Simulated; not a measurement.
Molecular dynamics, with input and output: C$_{2}$H$_{11}$AlO$_{2}$Si

The run: molecular dynamics of C$_{2}$H$_{11}$AlO$_{2}$Si, SMILES [CH3][Al-]([CH3])([OH])[OH+][SiH3]. Method and program: RKS PBE-d3bjatm/def2-SVP.

The geometry comes from this level: PBE0-D4/def2-TZVP.

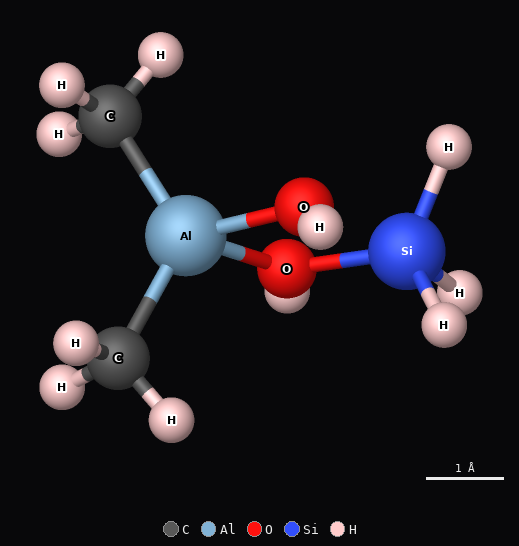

**Figure 1.** The input geometry (ball-and-stick view, seen at a tilt). Sticks mark near contacts. Bond lengths as drawn: Al–C 1.95 to 1.96 Å, Al–O 1.82 to 1.89 Å, C–H 1.09 to 1.10 Å, H–O 0.96 Å, H–Si 1.48 to 1.52 Å and O–Si 1.76 Å.

**The input**
```yaml
crystal:
  periodic: [false, false, false]
  atoms:
    - {symbol: C, position_ang: [-0.470544, -2.125687, 0.936959]}
    - {symbol: Al, position_ang: [0.304641, -0.575725, 0.038685]}
    - {symbol: C, position_ang: [1.750685, -0.740260, -1.268418]}
    - {symbol: O, position_ang: [0.422766, 0.915369, 1.067363]}
    - {symbol: O, position_ang: [-1.084441, 0.529695, -0.619771]}
    - {symbol: Si, position_ang: [-1.007733, 2.066216, 0.239025]}
    - {symbol: H, position_ang: [-0.902626, -2.837933, 0.225570]}
    - {symbol: H, position_ang: [0.282535, -2.678579, 1.508165]}
    - {symbol: H, position_ang: [-1.261980, -1.840998, 1.636794]}
    - {symbol: H, position_ang: [2.001455, 0.214436, -1.741477]}
    - {symbol: H, position_ang: [1.495003, -1.441785, -2.069795]}
    - {symbol: H, position_ang: [2.667945, -1.123882, -0.808331]}
    - {symbol: H, position_ang: [1.233375, 1.379081, 1.274266]}
    - {symbol: H, position_ang: [-1.780517, 0.440321, -1.271541]}
    - {symbol: H, position_ang: [-2.112706, 2.632604, -0.629460]}
    - {symbol: H, position_ang: [-1.631521, 2.144610, 1.579937]}
    - {symbol: H, position_ang: [0.074764, 3.042316, -0.057970]}
basis:
  gaussian: {orbitals: def2-SVP}
hamiltonian: {xc: {name: PBE}, dispersion: d3bjatm}
md: {timestep: 1 fs, n_steps: 30, ensemble: nvt_langevin, temperature: 1500, initial_velocities: maxwell_boltzmann, friction: 0.01, seed: 841}
```

Machine: 4 threads of Arm Neoverse V1, 23 GiB of memory available, shared host.

Command:
```bash
dft run in.yaml --threads 4 --pin off --events-out ev --progress --plain --max-ram 11315MiB
```

**Output**
```
Functional definition: PBE
  name "PBE"
  cite "Perdew, Burke & Ernzerhof, Phys. Rev. Lett. 77, 3865 (1996) doi:10.1103/PhysRevLett.77.3865"
  parent pbe
  parameter kappa = 0.804
  parameter beta = 0.06672455060314922
  exchange = pbe_x(kappa = kappa, mu = beta*pi^2/3)
  correlation = pbe_c(beta = beta)
1629 factors; their error is unknown
mean field evaluation 1: about -20778.2618 eV, gradient 1.0e2 eV
mean field evaluation 2: about -20738.9262 eV, gradient 1.6e2 eV
mean field evaluation 4: about -20800.1217 eV, gradient 1.2e1 eV
mean field evaluation 8: about -20800.4381 eV, gradient 3.5e-1 eV
mean field evaluation 16: about -20800.3603 eV, gradient 4.9e-4 eV
mean field -20800.36028752 eV, -764.3991415759 hartree, gradient 4.3e-5 eV, S^2 0.000000; 0 other end points of the search recorded, 0 dependent functions left out
the calculation of the forces begins
reference -20800.36033374 eV, -764.3991432741 hartree; 33, 33 occupied and 114, 114 virtual orbitals, 1629 factors
md step     0: t =     0.00 fs  T =  1411.8 K  F+E_penalty+E_count = -20800.73725664 eV  E_kin = 3.102240 eV  (29 SCF iters)
these checks for a lower state are left out or cut short: starts, cluster_reference, orbital_swaps, neighbouring_geometries, increment
1629 factors; their error is unknown
mean field -20800.09363448 eV, -764.3893422572 hartree, gradient 8.0e-6 eV, S^2 0.000000; 0 other end points of the search recorded, 0 dependent functions left out
the calculation of the forces begins
reference -20800.09368082 eV, -764.3893439602 hartree; 33, 33 occupied and 114, 114 virtual orbitals, 1629 factors
md step     1: t =     1.00 fs  T =  1294.7 K  F+E_penalty+E_count = -20800.46961258 eV  E_kin = 2.844923 eV  (30 SCF iters, 3 dispersion substeps)
[... from here on the SCF iterations and repeated set-up lines of each step are left out, up to the last step ...]
md step     2: t =     2.00 fs  T =  1197.5 K  F+E_penalty+E_count = -20799.94523984 eV  E_kin = 2.631441 eV  (31 SCF iters, 3 dispersion substeps)
md step     3: t =     3.00 fs  T =  1002.0 K  F+E_penalty+E_count = -20799.69741110 eV  E_kin = 2.201750 eV  (31 SCF iters, 3 dispersion substeps)
md step     4: t =     4.00 fs  T =   938.4 K  F+E_penalty+E_count = -20799.69471773 eV  E_kin = 2.062147 eV  (31 SCF iters, 3 dispersion substeps)
md step     5: t =     5.00 fs  T =  1025.6 K  F+E_penalty+E_count = -20799.70958710 eV  E_kin = 2.253613 eV  (31 SCF iters, 3 dispersion substeps)
md step     6: t =     6.00 fs  T =  1015.7 K  F+E_penalty+E_count = -20799.67215706 eV  E_kin = 2.231860 eV  (31 SCF iters, 3 dispersion substeps)
md step     7: t =     7.00 fs  T =   997.1 K  F+E_penalty+E_count = -20799.57725578 eV  E_kin = 2.191043 eV  (30 SCF iters, 3 dispersion substeps)
md step     8: t =     8.00 fs  T =   942.9 K  F+E_penalty+E_count = -20799.33427865 eV  E_kin = 2.072009 eV  (31 SCF iters, 3 dispersion substeps)
md step     9: t =     9.00 fs  T =   911.6 K  F+E_penalty+E_count = -20799.16142339 eV  E_kin = 2.003115 eV  (31 SCF iters, 3 dispersion substeps)
md step    10: t =    10.00 fs  T =   975.0 K  F+E_penalty+E_count = -20799.34619034 eV  E_kin = 2.142494 eV  (31 SCF iters, 3 dispersion substeps)
md step    11: t =    11.00 fs  T =  1063.2 K  F+E_penalty+E_count = -20799.52857506 eV  E_kin = 2.336339 eV  (31 SCF iters, 3 dispersion substeps)
md step    12: t =    12.00 fs  T =  1036.6 K  F+E_penalty+E_count = -20799.39668467 eV  E_kin = 2.277808 eV  (30 SCF iters, 3 dispersion substeps)
md step    13: t =    13.00 fs  T =   901.5 K  F+E_penalty+E_count = -20799.05659284 eV  E_kin = 1.980883 eV  (31 SCF iters, 3 dispersion substeps)
md step    14: t =    14.00 fs  T =   836.4 K  F+E_penalty+E_count = -20798.85914221 eV  E_kin = 1.837965 eV  (31 SCF iters, 3 dispersion substeps)
md step    15: t =    15.00 fs  T =   801.1 K  F+E_penalty+E_count = -20798.90293945 eV  E_kin = 1.760284 eV  (31 SCF iters, 3 dispersion substeps)
md step    16: t =    16.00 fs  T =   858.3 K  F+E_penalty+E_count = -20799.03635348 eV  E_kin = 1.885957 eV  (31 SCF iters, 3 dispersion substeps)
md step    17: t =    17.00 fs  T =   952.3 K  F+E_penalty+E_count = -20799.20879444 eV  E_kin = 2.092496 eV  (31 SCF iters, 3 dispersion substeps)
md step    18: t =    18.00 fs  T =  1105.5 K  F+E_penalty+E_count = -20799.20798847 eV  E_kin = 2.429167 eV  (30 SCF iters, 3 dispersion substeps)
md step    19: t =    19.00 fs  T =   939.0 K  F+E_penalty+E_count = -20798.78266246 eV  E_kin = 2.063291 eV  (31 SCF iters, 3 dispersion substeps)
md step    20: t =    20.00 fs  T =   737.1 K  F+E_penalty+E_count = -20798.38515907 eV  E_kin = 1.619693 eV  (31 SCF iters, 3 dispersion substeps)
md step    21: t =    21.00 fs  T =   834.3 K  F+E_penalty+E_count = -20798.63516186 eV  E_kin = 1.833228 eV  (31 SCF iters, 3 dispersion substeps)
md step    22: t =    22.00 fs  T =   977.9 K  F+E_penalty+E_count = -20799.10889485 eV  E_kin = 2.148884 eV  (31 SCF iters, 3 dispersion substeps)
md step    23: t =    23.00 fs  T =   955.9 K  F+E_penalty+E_count = -20799.17272835 eV  E_kin = 2.100503 eV  (31 SCF iters, 3 dispersion substeps)
md step    24: t =    24.00 fs  T =   843.9 K  F+E_penalty+E_count = -20798.96762906 eV  E_kin = 1.854310 eV  (31 SCF iters, 3 dispersion substeps)
md step    25: t =    25.00 fs  T =   920.6 K  F+E_penalty+E_count = -20799.01122105 eV  E_kin = 2.023032 eV  (30 SCF iters, 3 dispersion substeps)
md step    26: t =    26.00 fs  T =  1126.0 K  F+E_penalty+E_count = -20799.35782596 eV  E_kin = 2.474294 eV  (31 SCF iters, 3 dispersion substeps)
md step    27: t =    27.00 fs  T =  1286.7 K  F+E_penalty+E_count = -20799.58180151 eV  E_kin = 2.827388 eV  (30 SCF iters, 3 dispersion substeps)
md step    28: t =    28.00 fs  T =  1191.5 K  F+E_penalty+E_count = -20799.49671001 eV  E_kin = 2.618286 eV  (30 SCF iters, 3 dispersion substeps)
md step    29: t =    29.00 fs  T =  1169.7 K  F+E_penalty+E_count = -20799.33695368 eV  E_kin = 2.570286 eV  (30 SCF iters, 3 dispersion substeps)
these checks for a lower state are left out or cut short: starts, cluster_reference, orbital_swaps, neighbouring_geometries, increment
1629 factors; their error is unknown
mean field -20798.82685432 eV, -764.3427889450 hartree, gradient 1.1e-5 eV, S^2 0.000000; 0 other end points of the search recorded, 0 dependent functions left out
the calculation of the forces begins
reference -20798.82690022 eV, -764.3427906318 hartree; 33, 33 occupied and 114, 114 virtual orbitals, 1629 factors
1629 factors; their error is unknown
mean field evaluation 256: about -20798.4314 eV, gradient 1.4e1 eV
mean field -20798.82685432 eV, -764.3427889450 hartree, gradient 1.1e-5 eV, S^2 0.000000; 1 other end points of the search recorded, 0 dependent functions left out
the calculation of the forces begins
reference -20798.82690022 eV, -764.3427906318 hartree; 33, 33 occupied and 114, 114 virtual orbitals, 1629 factors
md step    30: t =    30.00 fs  T =  1091.5 K  F+E_penalty+E_count = -20799.20331525 eV  E_kin = 2.398427 eV  (31 SCF iters, 3 dispersion substeps)
```

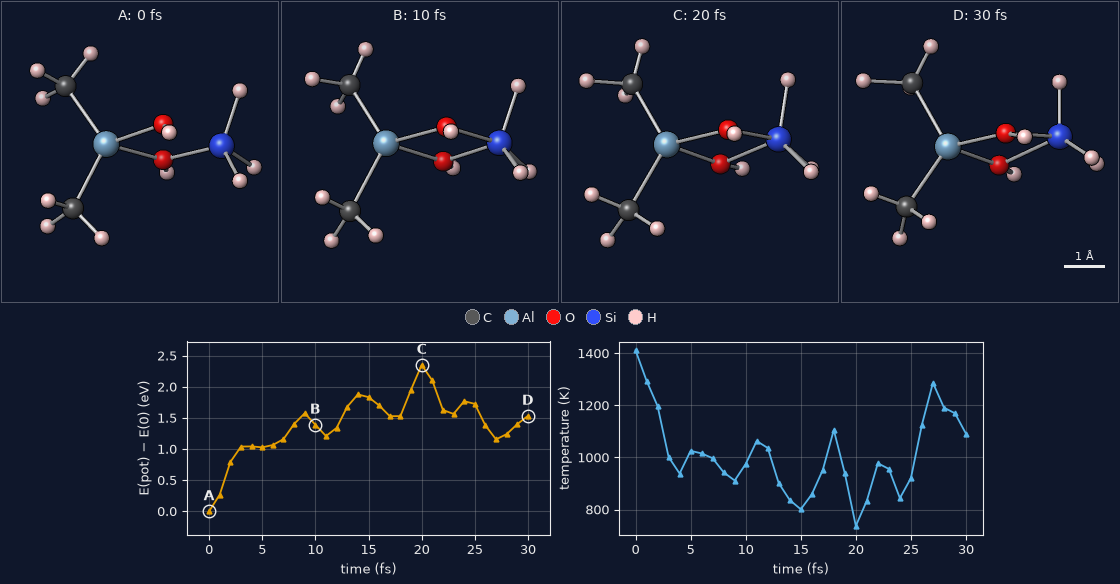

**Figure 2.** Frames of the molecular dynamics (ball-and-stick, seen at a tilt) above the curves, on which the letters mark them. The trajectory kept here has 31 frames over 30 fs. The temperature starts at 1412 K, ranges from 737 to 1412 K and averages 987 K over the second half. The potential energy ends 1.534 eV above its first value. After an unweighted best fit of the last frame on the first, the root-mean-square displacement is 0.45 Å, and H10 has moved furthest (0.78 Å).

```
Total energy: -20799.20336116 eV, -764.3566253161 hartree
Atom 0 at    -0.862200    -1.939567     0.950221 Å, force     4.283018    -2.435856    -0.422771 eV/Å
Atom 1 at     0.266273    -0.584127    -0.033016 Å, force     0.566192    -1.843648    -0.184298 eV/Å
Atom 2 at     1.802498    -1.142837    -1.202276 Å, force    -0.309499     0.960427    -0.140493 eV/Å
Atom 3 at     0.705906     0.935856     0.911564 Å, force     0.903985     1.092147     0.675982 eV/Å
Atom 4 at    -0.935884     0.575333    -0.816192 Å, force     1.327336     1.206720     1.730318 eV/Å
Atom 5 at    -0.733344     2.062204     0.445140 Å, force    -0.215935     1.071581    -3.250215 eV/Å
Atom 6 at    -1.722723    -2.127624     0.399238 Å, force    -2.351873    -0.449137    -1.621464 eV/Å
Atom 7 at    -0.300774    -3.099484     0.986866 Å, force    -1.331257     3.130605     0.157661 eV/Å
Atom 8 at    -1.191201    -1.654614     1.919445 Å, force    -0.280058     0.271354     1.703015 eV/Å
Atom 9 at     2.610855    -0.360961    -1.090299 Å, force    -0.584825     0.055346    -0.645158 eV/Å
Atom 10 at     1.439655    -1.268780    -2.292944 Å, force     0.865278    -0.004272     1.227277 eV/Å
Atom 11 at     2.365621    -1.993658    -0.786265 Å, force    -0.348028    -0.747634    -0.281838 eV/Å
Atom 12 at     1.408833     1.562273     1.269732 Å, force    -0.841970    -1.479444    -0.663860 eV/Å
Atom 13 at    -1.671948     0.857232    -1.331895 Å, force    -1.252890     0.021951    -1.088198 eV/Å
Atom 14 at    -1.869762     2.900417    -0.624777 Å, force     1.248173    -0.990405     1.292421 eV/Å
Atom 15 at    -1.398537     1.734919     1.633740 Å, force    -1.380559    -0.192910     1.624288 eV/Å
Atom 16 at     0.314662     3.150876     0.578979 Å, force    -0.297087     0.333175    -0.112668 eV/Å
Dipole moment:     0.079502     0.251200     0.047075 e Å
```

**Trajectory as extended XYZ (Å, eV, eV/Å), 6 of the 31 frames kept, from step=0 to step=30**
```
17
Properties=species:S:1:pos:R:3:forces:R:3 step=0 time_fs=0.0 energy=-20800.73726 temperature=1411.8
C    -0.4705   -2.1257    0.9370    0.1135   0.3165  -0.1787
Al    0.3046   -0.5757    0.0387    0.2312  -0.5569  -0.0586
C     1.7507   -0.7403   -1.2684   -0.2880   0.0732   0.2343
O     0.4228    0.9154    1.0674   -0.3204  -0.1299   0.2476
O    -1.0844    0.5297   -0.6198    0.1923  -0.4949  -0.1233
Si   -1.0077    2.0662    0.2390   -0.0796   0.6244   0.2693
H    -0.9026   -2.8379    0.2256   -0.2041  -0.3497  -0.3463
H     0.2825   -2.6786    1.5082    0.3733  -0.2676   0.2733
H    -1.2620   -1.8410    1.6368   -0.3875   0.1415   0.3430
H     2.0015    0.2144   -1.7415    0.1274   0.4661  -0.2349
H     1.4950   -1.4418   -2.0698   -0.1240  -0.3478  -0.3860
H     2.6679   -1.1239   -0.8083    0.4455  -0.1912   0.2215
H     1.2334    1.3791    1.2743    0.6385   0.3829   0.1968
H    -1.7805    0.4403   -1.2715   -0.5725  -0.0671  -0.5234
H    -2.1127    2.6326   -0.6295   -0.2475   0.1222  -0.1954
H    -1.6315    2.1446    1.5799   -0.1562   0.0425   0.3267
H     0.0748    3.0423   -0.0580    0.2582   0.2360  -0.0660
17
Properties=species:S:1:pos:R:3:forces:R:3 step=6 time_fs=6.0 energy=-20799.67216 temperature=1015.7
C    -0.5896   -2.0628    0.9317    1.1801  -2.1286   0.2678
Al    0.2657   -0.5890    0.0492    0.9418   0.6378  -0.6940
C     1.7945   -0.8069   -1.2884    0.6912   1.0371  -0.4797
O     0.5059    0.9702    1.0770   -2.2986  -1.7982  -0.7805
O    -1.1201    0.5613   -0.6548   -0.9872  -1.6423  -1.3722
Si   -0.9538    2.0447    0.2803   -0.5896   1.8056   0.8588
H    -0.9762   -2.6358   -0.0097   -0.1382   0.4889   1.5158
H     0.2938   -2.8010    1.3248   -1.8710   1.4379  -0.5377
H    -1.3375   -1.8462    1.7770    0.6330  -0.5042  -1.1601
H     2.3070    0.1834   -1.6047   -1.0213  -0.6598   0.3397
H     1.6011   -1.3158   -2.2961    0.1348   0.1262   1.1068
H     2.6947   -1.2537   -0.7813   -0.4879  -0.4906  -0.2440
H     1.2934    1.4044    1.3415    1.5229   0.9974   0.3799
H    -1.9508    0.4790   -1.2691    2.1253   0.3371   1.5971
H    -2.0429    2.5311   -0.6572   -0.0378   0.8872  -0.2768
H    -1.9761    2.0704    1.5287    1.4539  -0.1029  -0.6143
H     0.2655    3.0668    0.0798   -1.2514  -0.4285   0.0935
17
Properties=species:S:1:pos:R:3:forces:R:3 step=12 time_fs=12.0 energy=-20799.39668 temperature=1036.6
C    -0.6541   -2.0268    0.9479   -3.0202   1.1997  -0.7253
Al    0.2385   -0.6132    0.0380    1.1753   1.4675  -0.9788
C     1.8279   -0.8729   -1.3135   -0.4062   0.5353   2.6096
O     0.5799    1.0196    1.0800    0.8945  -1.3411   0.0732
O    -1.1184    0.5777   -0.7149    2.4066  -0.8237   1.6385
Si   -0.8927    2.0314    0.3449   -2.4136   0.5926  -1.6379
H    -1.2222   -2.3547   -0.0087    0.3807  -0.2296   1.2058
H     0.0648   -2.7368    1.1873    1.6959  -2.2126   0.5363
H    -1.3953   -1.9496    1.8184    0.7400   0.2265  -1.0230
H     2.3832    0.0566   -1.4962    0.0139   0.6358   0.1924
H     1.7226   -1.2746   -2.2907   -0.6107  -0.9900  -1.3997
H     2.5558   -1.5025   -0.7494   -0.0036  -0.1579  -0.1919
H     1.4818    1.3557    1.4282   -2.0772  -0.4314  -0.9635
H    -1.9314    0.7142   -1.1904   -0.8753   0.0533  -0.6567
H    -1.9614    2.6715   -0.8012    0.6419  -0.0858   0.9596
H    -1.9211    1.9757    1.4314    0.4812  -0.0615   0.4573
H     0.1190    3.0095    0.1864    0.9770   1.6230  -0.0960
17
Properties=species:S:1:pos:R:3:forces:R:3 step=18 time_fs=18.0 energy=-20799.20799 temperature=1105.5
C    -0.7157   -1.9637    0.9545    1.0063  -3.3625  -0.0241
Al    0.2243   -0.6086    0.0133    1.5005   0.9508  -0.8504
C     1.8443   -0.9438   -1.2765   -1.0935  -1.1310  -0.0893
O     0.6291    1.0291    1.0590   -0.9556  -2.0237  -0.8035
O    -1.0618    0.5679   -0.7732    0.7067   0.5656   1.2497
Si   -0.8502    2.0235    0.3880    1.8834   1.9389  -1.0120
H    -1.4229   -2.2535    0.1317    0.2375  -0.3455  -0.1245
H     0.0010   -2.9681    1.1325   -1.6038   2.2663  -0.5516
H    -1.4113   -1.9942    1.7967    0.0205   0.6360   0.6971
H     2.4154    0.0113   -1.3431    0.2001  -0.4359  -0.0357
H     1.7370   -1.4339   -2.3193   -0.4306   1.0748   0.9535
H     2.4037   -1.7966   -0.8060    0.3555   0.6979   0.3189
H     1.4770    1.3508    1.4159   -0.3031   0.2632  -0.2709
H    -1.8776    0.9373   -1.1680    0.1296  -0.6041  -0.3429
H    -1.6239    2.7954   -0.6318   -1.1726   0.0287  -0.4974
H    -1.8033    1.8661    1.4878   -0.1201  -0.0613   0.6984
H     0.2002    3.1932    0.2138   -0.3609  -0.4582   0.6848
17
Properties=species:S:1:pos:R:3:forces:R:3 step=24 time_fs=24.0 energy=-20798.96763 temperature=843.9
C    -0.7672   -1.9512    0.9518   -5.1709   2.0614   0.1807
Al    0.2302   -0.5946   -0.0081    1.2079  -0.2399  -0.4935
C     1.8350   -1.0509   -1.2328   -1.2421   0.1841   1.5066
O     0.6699    0.9996    1.0045   -3.0456  -2.7332  -1.6468
O    -0.9906    0.5642   -0.8084   -1.7512   2.8799   0.2050
Si   -0.7918    2.0362    0.4169    0.4053   1.0232   1.0095
H    -1.6593   -2.2814    0.2144    1.4179   0.8427   0.8820
H    -0.2794   -2.8435    0.9709    2.1693  -3.3402   0.5584
H    -1.4272   -1.8487    1.9464    1.6283   0.1278  -1.6213
H     2.4460   -0.1246   -1.2358    0.3934  -0.3992  -0.1330
H     1.6291   -1.4118   -2.2303   -0.5207   0.2692  -1.1158
H     2.3125   -1.9612   -0.8261    0.6119   0.2864   0.5465
H     1.4093    1.4303    1.3511    2.2233   1.3253   0.9007
H    -1.8178    1.0706   -1.1956    1.8680  -1.8315   0.4445
H    -1.5981    2.9187   -0.5329   -0.9148  -0.5690  -0.2256
H    -1.7253    1.7470    1.7460    1.0228   0.4779  -1.5274
H     0.2625    3.1963    0.3317   -0.3029  -0.3648   0.5295
17
Properties=species:S:1:pos:R:3:forces:R:3 step=30 time_fs=30.0 energy=-20799.20331 temperature=1091.5
C    -0.8622   -1.9396    0.9502    4.2830  -2.4359  -0.4228
Al    0.2663   -0.5841   -0.0330    0.5662  -1.8436  -0.1843
C     1.8025   -1.1428   -1.2023   -0.3095   0.9604  -0.1405
O     0.7059    0.9359    0.9116    0.9040   1.0921   0.6760
O    -0.9359    0.5753   -0.8162    1.3273   1.2067   1.7303
Si   -0.7333    2.0622    0.4451   -0.2159   1.0716  -3.2502
H    -1.7227   -2.1276    0.3992   -2.3519  -0.4491  -1.6215
H    -0.3008   -3.0995    0.9869   -1.3313   3.1306   0.1577
H    -1.1912   -1.6546    1.9194   -0.2801   0.2714   1.7030
H     2.6109   -0.3610   -1.0903   -0.5848   0.0553  -0.6452
H     1.4397   -1.2688   -2.2929    0.8653  -0.0043   1.2273
H     2.3656   -1.9937   -0.7863   -0.3480  -0.7476  -0.2818
H     1.4088    1.5623    1.2697   -0.8420  -1.4794  -0.6639
H    -1.6719    0.8572   -1.3319   -1.2529   0.0220  -1.0882
H    -1.8698    2.9004   -0.6248    1.2482  -0.9904   1.2924
H    -1.3985    1.7349    1.6337   -1.3806  -0.1929   1.6243
H     0.3147    3.1509    0.5790   -0.2971   0.3332  -0.1127
```

**Summary**

```tsv
quantity	value
outcome	finished
mean temperature over the second half	987 K
trajectory	30 steps, 30 fs
ensemble	nvt_langevin
temperature in the input	1500 K
time step	1 fs
potential energy (last step)	−20799.2034 eV
mean-field energy (last step)	−20798.8269 eV
dispersion energy (last step)	−0.3765 eV
SCF solution under orbital rotations (last step)	stable
largest force (length of the vector) (last step)	4.945 eV/Å
dipole moment (last step)	1.29 D
wall time	74 s (CPU time 4.7 min)
peak memory	0.7 GiB
```

**Notes**

So short a trajectory is not equilibrated. The logged temperature at the start can lie below the typed one, since it is counted over all degrees of freedom. The temperature stays far from the 1500 K of the thermostat over the second half: the run isn't equilibrated.
